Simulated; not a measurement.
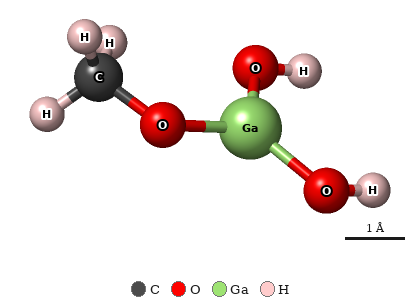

*The structure as given in the input (ball-and-stick view, seen at a tilt). Sticks mark near contacts.*

Bond lengths as drawn: C–H 1.09 to 1.10 Å, C–O 1.41 Å, Ga–O 1.76 to 1.78 Å and H–O 0.96 Å.

## Molecular dynamics, with input and output: CH₅GaO₃ (part 1 of 2)

System: CH₅GaO₃.
Method: RKS r2SCAN-d3bjatm/def2-SVP.

The geometry comes from this level: PBE0-D4/def2-TZVP. Figures and captions count atoms from 1; the log counts them from 0 in places.

## Log
```
Functional definition: r2SCAN
  name "r2SCAN"
  cite "Furness, Kaplan, Ning, Perdew & Sun, J. Phys. Chem. Lett. 11, 8208 (2020) doi:10.1021/acs.jpclett.0c02405"
  cite "Furness, Kaplan, Ning, Perdew & Sun, J. Phys. Chem. Lett. 11, 9248 (2020) doi:10.1021/acs.jpclett.0c03077"
  parent r2scan
  parameter k0 = 0.174
  parameter k1 = 0.065
  parameter a1 = 4.9479
  exchange = r2scan_x(k0 = k0, k1 = k1, a1 = a1)
  correlation = r2scan_c
1232 factors; their error is unknown
mean field evaluation 1: about -59607.8078 eV, gradient 9.2e1 eV
mean field evaluation 2: about -59563.8422 eV, gradient 1.7e2 eV
mean field evaluation 4: about -59622.9540 eV, gradient 1.2e1 eV
mean field evaluation 8: about -59623.2029 eV, gradient 2.0e-1 eV
mean field evaluation 16: about -59623.1533 eV, gradient 2.0e-4 eV
mean field -59623.15331203 eV, -2191.1104701922 hartree, gradient 4.7e-5 eV, S^2 0.000000; 0 other end points of the search recorded, 0 dependent functions left out
the calculation of the forces begins
reference -59623.15332428 eV, -2191.1104706424 hartree; 33, 33 occupied and 80, 80 virtual orbitals, 1232 factors
md step     0: t =     0.00 fs  T =   700.0 K  F+E_penalty+E_count = -59623.19631601 eV  E_kin = 0.723856 eV  conserved = -59622.47246002 eV  (29 SCF iters)
these checks for a lower state are left out or cut short: starts, cluster_reference, orbital_swaps, neighbouring_geometries, increment
1232 factors; their error is unknown
mean field -59623.06713646 eV, -2191.1073032986 hartree, gradient 1.2e-5 eV, S^2 0.000000; 0 other end points of the search recorded, 0 dependent functions left out
the calculation of the forces begins
reference -59623.06714873 eV, -2191.1073037496 hartree; 33, 33 occupied and 80, 80 virtual orbitals, 1232 factors
md step     1: t =     1.00 fs  T =   626.9 K  F+E_penalty+E_count = -59623.11011286 eV  E_kin = 0.648237 eV  conserved = -59622.46187556 eV  (31 SCF iters)
[... from here on the SCF iterations and repeated set-up lines of each step are left out, up to the last step ...]
md step     2: t =     2.00 fs  T =   512.8 K  F+E_penalty+E_count = -59622.98281495 eV  E_kin = 0.530303 eV  conserved = -59622.45251198 eV  (30 SCF iters)
md step     3: t =     3.00 fs  T =   477.4 K  F+E_penalty+E_count = -59622.95018325 eV  E_kin = 0.493674 eV  conserved = -59622.45650962 eV  (30 SCF iters)
md step     4: t =     4.00 fs  T =   485.8 K  F+E_penalty+E_count = -59622.96465749 eV  E_kin = 0.502309 eV  conserved = -59622.46234824 eV  (30 SCF iters)
md step     5: t =     5.00 fs  T =   455.6 K  F+E_penalty+E_count = -59622.93540308 eV  E_kin = 0.471126 eV  conserved = -59622.46427660 eV  (31 SCF iters)
md step     6: t =     6.00 fs  T =   377.0 K  F+E_penalty+E_count = -59622.84491614 eV  E_kin = 0.389824 eV  conserved = -59622.45509173 eV  (32 SCF iters)
md step     7: t =     7.00 fs  T =   366.9 K  F+E_penalty+E_count = -59622.82923271 eV  E_kin = 0.379432 eV  conserved = -59622.44980024 eV  (31 SCF iters)
md step     8: t =     8.00 fs  T =   465.0 K  F+E_penalty+E_count = -59622.94580513 eV  E_kin = 0.480838 eV  conserved = -59622.46496732 eV  (31 SCF iters)
md step     9: t =     9.00 fs  T =   515.8 K  F+E_penalty+E_count = -59622.99969881 eV  E_kin = 0.533347 eV  conserved = -59622.46635180 eV  (31 SCF iters)
md step    10: t =    10.00 fs  T =   483.8 K  F+E_penalty+E_count = -59622.95723036 eV  E_kin = 0.500272 eV  conserved = -59622.45695828 eV  (31 SCF iters)
md step    11: t =    11.00 fs  T =   468.9 K  F+E_penalty+E_count = -59622.94182320 eV  E_kin = 0.484854 eV  conserved = -59622.45696873 eV  (30 SCF iters)
md step    12: t =    12.00 fs  T =   486.3 K  F+E_penalty+E_count = -59622.96393574 eV  E_kin = 0.502896 eV  conserved = -59622.46104007 eV  (29 SCF iters)
md step    13: t =    13.00 fs  T =   481.5 K  F+E_penalty+E_count = -59622.96172273 eV  E_kin = 0.497884 eV  conserved = -59622.46383846 eV  (31 SCF iters)
md step    14: t =    14.00 fs  T =   415.0 K  F+E_penalty+E_count = -59622.89176249 eV  E_kin = 0.429094 eV  conserved = -59622.46266803 eV  (31 SCF iters)
md step    15: t =    15.00 fs  T =   327.5 K  F+E_penalty+E_count = -59622.79067958 eV  E_kin = 0.338644 eV  conserved = -59622.45203528 eV  (32 SCF iters)
md step    16: t =    16.00 fs  T =   327.2 K  F+E_penalty+E_count = -59622.79572907 eV  E_kin = 0.338337 eV  conserved = -59622.45739218 eV  (30 SCF iters)
md step    17: t =    17.00 fs  T =   356.7 K  F+E_penalty+E_count = -59622.83630916 eV  E_kin = 0.368907 eV  conserved = -59622.46740219 eV  (30 SCF iters)
md step    18: t =    18.00 fs  T =   311.1 K  F+E_penalty+E_count = -59622.77997519 eV  E_kin = 0.321675 eV  conserved = -59622.45829995 eV  (29 SCF iters)
md step    19: t =    19.00 fs  T =   277.1 K  F+E_penalty+E_count = -59622.73848324 eV  E_kin = 0.286582 eV  conserved = -59622.45190123 eV  (31 SCF iters)
md step    20: t =    20.00 fs  T =   334.8 K  F+E_penalty+E_count = -59622.80359430 eV  E_kin = 0.346175 eV  conserved = -59622.45741934 eV  (31 SCF iters)
md step    21: t =    21.00 fs  T =   422.8 K  F+E_penalty+E_count = -59622.90081282 eV  E_kin = 0.437208 eV  conserved = -59622.46360485 eV  (31 SCF iters)
md step    22: t =    22.00 fs  T =   448.9 K  F+E_penalty+E_count = -59622.93073147 eV  E_kin = 0.464182 eV  conserved = -59622.46654940 eV  (31 SCF iters)
md step    23: t =    23.00 fs  T =   386.0 K  F+E_penalty+E_count = -59622.85859309 eV  E_kin = 0.399144 eV  conserved = -59622.45944887 eV  (32 SCF iters)
md step    24: t =    24.00 fs  T =   335.0 K  F+E_penalty+E_count = -59622.79803909 eV  E_kin = 0.346392 eV  conserved = -59622.45164715 eV  (31 SCF iters)
md step    25: t =    25.00 fs  T =   363.7 K  F+E_penalty+E_count = -59622.84116661 eV  E_kin = 0.376113 eV  conserved = -59622.46505380 eV  (32 SCF iters)
md step    26: t =    26.00 fs  T =   342.6 K  F+E_penalty+E_count = -59622.82095439 eV  E_kin = 0.354290 eV  conserved = -59622.46666423 eV  (30 SCF iters)
md step    27: t =    27.00 fs  T =   241.3 K  F+E_penalty+E_count = -59622.70470563 eV  E_kin = 0.249501 eV  conserved = -59622.45520491 eV  (30 SCF iters)
md step    28: t =    28.00 fs  T =   183.6 K  F+E_penalty+E_count = -59622.64317875 eV  E_kin = 0.189869 eV  conserved = -59622.45330942 eV  (31 SCF iters)
md step    29: t =    29.00 fs  T =   210.7 K  F+E_penalty+E_count = -59622.67473958 eV  E_kin = 0.217850 eV  conserved = -59622.45688924 eV  (31 SCF iters)
these checks for a lower state are left out or cut short: starts, cluster_reference, orbital_swaps, neighbouring_geometries, increment
1232 factors; their error is unknown
mean field -59622.70124072 eV, -2191.0938568780 hartree, gradient 1.3e-5 eV, S^2 0.000000; 0 other end points of the search recorded, 0 dependent functions left out
the calculation of the forces begins
reference -59622.70125344 eV, -2191.0938573455 hartree; 33, 33 occupied and 80, 80 virtual orbitals, 1232 factors
1232 factors; their error is unknown
mean field evaluation 256: about -59622.7504 eV, gradient 2.1e-1 eV
mean field -59622.70124072 eV, -2191.0938568780 hartree, gradient 1.3e-5 eV, S^2 0.000000; 1 other end points of the search recorded, 0 dependent functions left out
the calculation of the forces begins
reference -59622.70125344 eV, -2191.0938573455 hartree; 33, 33 occupied and 80, 80 virtual orbitals, 1232 factors
md step    30: t =    30.00 fs  T =   273.0 K  F+E_penalty+E_count = -59622.74372702 eV  E_kin = 0.282271 eV  conserved = -59622.46145579 eV  (30 SCF iters)
```

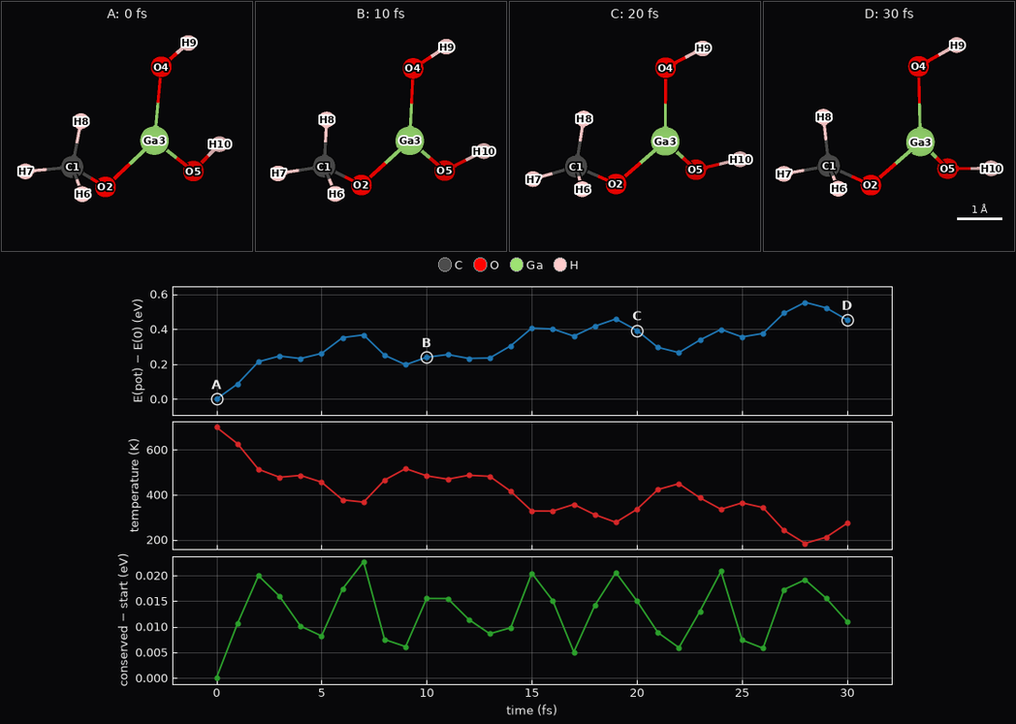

*Frames of the molecular dynamics (ball-and-stick, seen at a tilt) above the curves, on which the letters mark them.*

The trajectory kept here has 31 frames over 30 fs. The temperature starts at 700 K, ranges from 184 to 700 K and averages 321 K over the second half. The potential energy ends 0.453 eV above its first value. The conserved quantity stays within 0.023 eV. After an unweighted best fit of the last frame on the first, the root-mean-square displacement is 0.28 Å.

```
Total energy: -59622.74373974 eV, -2191.0954186882 hartree
Atom 0 at     0.049599    -1.949915     0.116614 Å, force    -0.708967     0.203335     1.162513 eV/Å
Atom 1 at     0.722106    -0.815624    -0.371954 Å, force    -0.365222     0.562931    -0.363999 eV/Å
Atom 2 at     0.223815     0.911640    -0.286103 Å, force    -1.238386    -1.337427     0.913318 eV/Å
Atom 3 at    -1.197240     1.039589     0.862040 Å, force     0.785674     1.110372     0.363436 eV/Å
Atom 4 at     0.787820     2.081974    -1.474004 Å, force     0.958129     1.277554     0.488281 eV/Å
Atom 5 at     0.758581    -2.493384     0.781016 Å, force    -0.454112    -0.080789    -0.160385 eV/Å
Atom 6 at    -0.316356    -2.605061    -0.666110 Å, force     0.518955    -0.499592    -0.999453 eV/Å
Atom 7 at    -0.952855    -1.818890     0.647739 Å, force     1.149183     0.675459     0.111199 eV/Å
Atom 8 at    -1.216445     1.840330     1.448632 Å, force    -0.006044    -0.945177    -0.907035 eV/Å
Atom 9 at     1.232832     2.872947    -1.069375 Å, force    -0.639210    -0.966665    -0.607876 eV/Å
Dipole moment:     0.112416     0.486580     0.390247 e Å
```

## Trajectory as extended XYZ (Å, eV, eV/Å), 21 of the 31 frames kept, from step=0 to step=30
```
10
Properties=species:S:1:pos:R:3:forces:R:3 step=0 time_fs=0.0 energy=-59623.19632 temperature=700.0
C     0.1488   -1.8756    0.2070    0.1116   0.2029  -0.1463
O     0.7003   -0.8073   -0.5304    0.0581   0.0674  -0.0692
Ga    0.1627    0.8554   -0.3104   -0.0277   0.1340   0.0022
O    -1.1160    1.1529    0.8959    0.0603  -0.3517   0.0055
O     0.9362    2.1042   -1.3052    0.1486  -0.2911  -0.0923
H     0.9447   -2.3866    0.7586    0.2096  -0.1942   0.1726
H    -0.3073   -2.5970   -0.4791   -0.1369  -0.2526  -0.1704
H    -0.6151   -1.5587    0.9257   -0.2293   0.0829   0.2175
H    -1.3809    2.0696    0.9886   -0.0786   0.3135   0.0199
H     0.6098    2.9920   -1.1477   -0.1159   0.2887   0.0606
10
Properties=species:S:1:pos:R:3:forces:R:3 step=2 time_fs=2.0 energy=-59622.98282 temperature=512.8
C     0.1426   -1.8766    0.2029    0.0261  -0.7713  -1.1945
O     0.7002   -0.8019   -0.5156   -0.2050  -0.0665  -0.1199
Ga    0.1657    0.8572   -0.3064    0.0615   0.4084  -0.1891
O    -1.1151    1.1434    0.8838    0.3426  -2.0036  -0.1265
O     0.9281    2.1033   -1.3243   -0.6429   2.4386   0.5352
H     0.9604   -2.3542    0.7451    0.0696  -0.4920   0.2432
H    -0.3666   -2.6137   -0.4824    0.7456   0.2774   0.1112
H    -0.6602   -1.6517    0.8822   -0.5222   0.7837   0.9039
H    -1.3447    2.0292    1.0408   -0.5358   2.0323   0.3295
H     0.6466    3.0707   -1.1111    0.6604  -2.6070  -0.4929
10
Properties=species:S:1:pos:R:3:forces:R:3 step=3 time_fs=3.0 energy=-59622.95018 temperature=477.4
C     0.1396   -1.8779    0.1995   -0.2103  -0.9858  -1.0200
O     0.7000   -0.7992   -0.5084   -0.3093  -0.1474  -0.1531
Ga    0.1672    0.8583   -0.3043    0.1546   0.5550  -0.3288
O    -1.1143    1.1369    0.8776   -0.0718  -0.9021   0.1643
O     0.9235    2.1048   -1.3335   -0.5862   2.4091   0.6547
H     0.9699   -2.3446    0.7419   -0.1422  -0.5187   0.1833
H    -0.3876   -2.6191   -0.4830    1.0244   0.3894   0.1046
H    -0.6901   -1.6883    0.8725   -0.1987   0.9053   0.7984
H    -1.3341    2.0367    1.0711   -0.2332   0.9572   0.1481
H     0.6737    3.0772   -1.0989    0.5727  -2.6621  -0.5516
10
Properties=species:S:1:pos:R:3:forces:R:3 step=4 time_fs=4.0 energy=-59622.96466 temperature=485.8
C     0.1365   -1.8799    0.1952   -0.4987  -1.0289  -0.5131
O     0.6996   -0.7966   -0.5012   -0.3832  -0.2311  -0.1906
Ga    0.1687    0.8593   -0.3024    0.2750   0.6943  -0.4933
O    -1.1135    1.1299    0.8716   -0.5600   0.6053   0.6435
O     0.9185    2.1078   -1.3423   -0.3558   1.4662   0.5819
H     0.9779   -2.3399    0.7404   -0.3852  -0.4890   0.0937
H    -0.3987   -2.6209   -0.4825    1.1477   0.3815  -0.0010
H    -0.7219   -1.7162    0.8704    0.3290   0.9307   0.4939
H    -1.3256    2.0534    1.1028    0.1357  -0.5248  -0.2181
H     0.7062    3.0583   -1.0919    0.2954  -1.8043  -0.3970
10
Properties=species:S:1:pos:R:3:forces:R:3 step=6 time_fs=6.0 energy=-59622.84492 temperature=377.0
C     0.1288   -1.8864    0.1861   -0.6979  -0.6729   0.6723
O     0.6981   -0.7919   -0.4872   -0.4304  -0.3921  -0.2564
Ga    0.1718    0.8618   -0.2987    0.5038   0.8904  -0.8065
O    -1.1132    1.1176    0.8609   -1.0064   1.9703   1.2989
O     0.9082    2.1152   -1.3590    0.2781  -2.8706  -0.3872
H     0.9811   -2.3440    0.7392   -0.7025  -0.3778  -0.0385
H    -0.3883   -2.6145   -0.4834    0.9284   0.0441  -0.4331
H    -0.7712   -1.7456    0.8771    1.1850   0.8496  -0.1179
H    -1.3028    2.0619    1.1569    0.3841  -1.8255  -0.6902
H     0.7758    2.9864   -1.0850   -0.4422   2.3844   0.7585
10
Properties=species:S:1:pos:R:3:forces:R:3 step=8 time_fs=8.0 energy=-59622.94581 temperature=465.0
C     0.1190   -1.8950    0.1789   -0.3242   0.0317   1.2550
O     0.6956   -0.7882   -0.4738   -0.3375  -0.5418  -0.2780
Ga    0.1752    0.8648   -0.2954    0.5910   0.9282  -0.9498
O    -1.1152    1.1096    0.8532   -0.7315   0.4900   0.9154
O     0.8983    2.1165   -1.3764    0.0138  -2.1439  -0.1311
H     0.9585   -2.3627    0.7371   -0.5584  -0.3191   0.0167
H    -0.3433   -2.6069   -0.5010    0.3503  -0.4325  -0.8619
H    -0.7773   -1.7427    0.8802    1.1992   0.6552  -0.3499
H    -1.2667    2.0075    1.1869    0.0055  -0.2644  -0.2023
H     0.8317    2.9916   -1.0525   -0.2083   1.5965   0.5858
10
Properties=species:S:1:pos:R:3:forces:R:3 step=9 time_fs=9.0 energy=-59622.99970 temperature=515.8
C     0.1136   -1.8994    0.1768   -0.0640   0.2423   1.0444
O     0.6940   -0.7868   -0.4674   -0.2388  -0.6048  -0.2687
Ga    0.1771    0.8665   -0.2940    0.5926   0.9037  -0.9635
O    -1.1169    1.1064    0.8502   -0.4875  -0.9585   0.3456
O     0.8935    2.1148   -1.3854   -0.1132   0.1192   0.6986
H     0.9385   -2.3768    0.7361   -0.3281  -0.3170   0.1088
H    -0.3144   -2.6083   -0.5214    0.1211  -0.4758  -0.8384
H    -0.7625   -1.7313    0.8771    0.8539   0.5382  -0.2813
H    -1.2474    1.9712    1.1971   -0.2641   1.2208   0.4003
H     0.8556    3.0249   -1.0254   -0.0719  -0.6682  -0.2458
```

Timing: a run of the calculation behind this (10 atoms in its input) took 65 s of wall time on 4 threads of Arm Neoverse V1. Launch command: `dft run in.yaml --threads 4 --pin off --events-out ev --progress --plain --max-ram 10444MiB`. The host was shared with other jobs. The program was a development build.
